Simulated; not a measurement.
# The band structure of AcClO

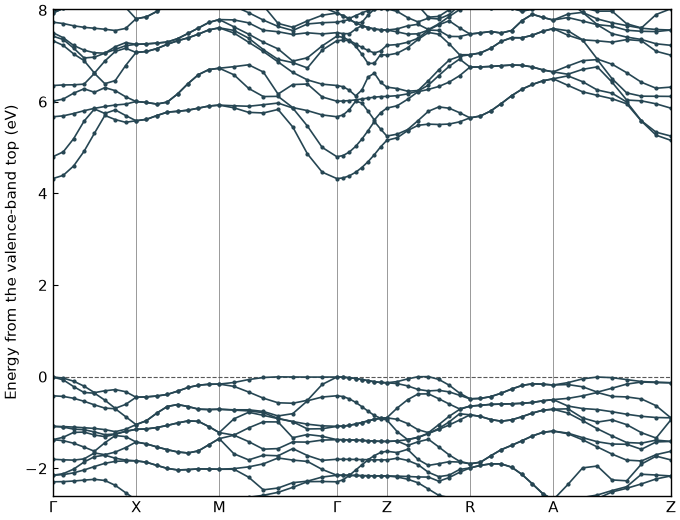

AcClO, tetragonal, space group P4/nmm (No. 129), a = 4.250 Å and c = 7.080 Å. These bands were computed with LDA (a plane-wave cutoff of 590 eV and 6 × 6 × 4 k-points). Dots are the computed points. Zero is the top of the valence band.

On the lines shown, the highest filled state is between Z and R (about 50 % of the way from Z), the lowest empty one at Γ. The gap is 4.32 eV, only 9 meV less than the smallest vertical one. Another maximum, between Γ and M (about 50 % of the way from Γ), lies only 5 meV lower. Gaps from LDA tend to fall short of measured ones, often by a third or more.

Measured cost: 3.7 s on 1 × NVIDIA GB200 (shared by up to 2 runs) with 16 threads of Arm Neoverse V2, shared host (SCF, dense-mesh levels and bands, from a saved state, LDA, AcClO, 6 atoms, k-mesh 6×6×4, cutoff 590 eV, dense mesh 10×10×6). The earlier runs whose files it reads are not counted.
